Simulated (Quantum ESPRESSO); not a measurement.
## Ta: vibrational entropy S against temperature, fitted and tested on a withheld row

System: Ta, 1 Ta in the cell, space group Im-3m. Cell as run: a = 2.842, b = 2.842, c = 2.842 Å, angles 109.5, 109.5, 109.5°, 1 atoms. From the study “Ta (Im-3m): phonons and their coupling to the electrons”.

Method: DFT PBEsol, scalar-relativistic, plane waves, PseudoDojo norm-conserving pseudopotentials (Quantum ESPRESSO 7.5). Settings shared by all rows: cutoff 58 Ry, 16×16×16 k-mesh, Marzari-Vanderbilt occupations, smearing width 0.02 Ry, 4×4×4 q-mesh, acoustic sum rule “crystal”, DOS mesh 19×19×19. These are harmonic frequencies at zero temperature: anharmonic shifts and linewidths and thermal expansion are left out. Spin-orbit coupling is left out, which can matter for the heavy elements here.

Harmonic thermodynamic functions per atom, summed over the density of states scaled to three modes an atom; melting is ignored.

Results; the value marked ? is withheld:

```tsv
temperature (K)	vibrational entropy S (J/mol-atom/K)
0	0.00
50	5.92
100	17.19
200	32.54
300	42.26
400	?
500	54.80
600	59.32
700	63.14
800	66.46
900	69.39
1000	72.01
```

Q: What vibrational entropy S should the row at temperature = 400 K hold? Fit a suitable law to the other rows.

**Law.** At high temperature the harmonic entropy is S = 3R [ln(T/θ₀) + 1] + b/T², with kθ₀ the geometric mean of ħω, so S − 3R ln T is a straight line in 1/T² (3R = 24.943 J/(mol K), T in K). Only rows from 300 K up are used. In symbols, S − 3R ln T = c0 + c1 (10⁴/T²), with vibrational entropy S in J/mol-atom/K.

**Fit.** Least squares on 7 rows: the means are 0.0338953 for 10⁴/T² and -100.227 for S − 3R ln T; the sums about the means are Sxx = 0.00758787 and Sxy = 0.0210564. So c1 = Sxy/Sxx = 2.775 and c0 = -100.227 − c1 × 0.0338953 = -100.321.

```tsv
temperature (K)	10⁴/T²	S − 3R ln T	computed	fit	computed − fit
300	0.11111	-100.0117	42.26	42.259	0.001
500	0.04	-100.2135	54.80	54.803	-0.003
600	0.027778	-100.2412	59.32	59.317	0.003
700	0.020408	-100.2662	63.14	63.142	-0.002
800	0.015625	-100.2769	66.46	66.459	0.001
900	0.012346	-100.2849	69.39	69.388	0.002
1000	0.01	-100.2929	72.01	72.010	0.000
```

The intercept is 3R (1 − ln θ₀), so θ₀ = exp(1 − c0/3R) = 152 K, or 105 cm⁻¹.

**Prediction.** At temperature = 400 K, 10⁴/T² = 0.0625, the fit gives S − 3R ln T = -100.1476, so the law predicts 49.300 J/mol-atom/K. The computed value is 49.30 J/mol-atom/K, within one unit of its last digit of the prediction. The row lies between fitted rows, so this is an interpolation.

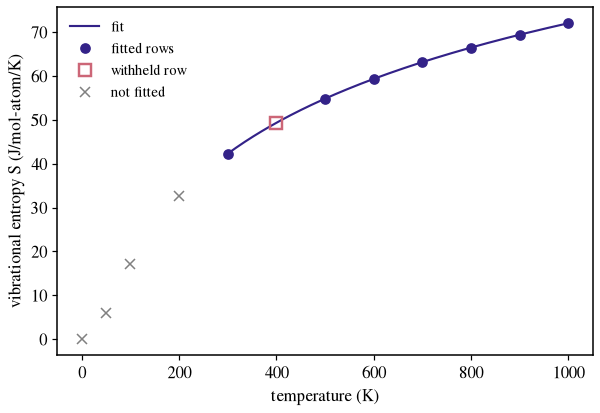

The rows, the fitted law and the withheld row.

Wall times in the study that this comes from, which may hold more runs than are used here (PBEsol, Ta, 1 atom, k-mesh 16×16×16, cutoff 58 Ry, q-mesh 4×4×4), on shared hosts:

| program | run | hardware | wall time |
| --- | --- | --- | --- |
| Quantum ESPRESSO's ph.x | phonons by linear response | 4 MPI ranks of Arm Neoverse V2 | 33 min |
| Quantum ESPRESSO's matdyn.x | phonon density of states, Eliashberg function | 1 thread of Arm Neoverse V2 | 21 s |

Each time is that of one step. Some steps read the files of earlier runs, which need not all be listed here.

[Host names and launcher messages were left out of these logs when they were recorded.]

[Logs are printed without paths, hosts, clocks, repeated set-up lines and the standing remarks that a program may print on its own settings, such as how far it seeks lower states.]

[Hosts, paths, dates, database ids (printed as entryN), source tags and the programs' standing remarks are cut or masked in the printed files.]
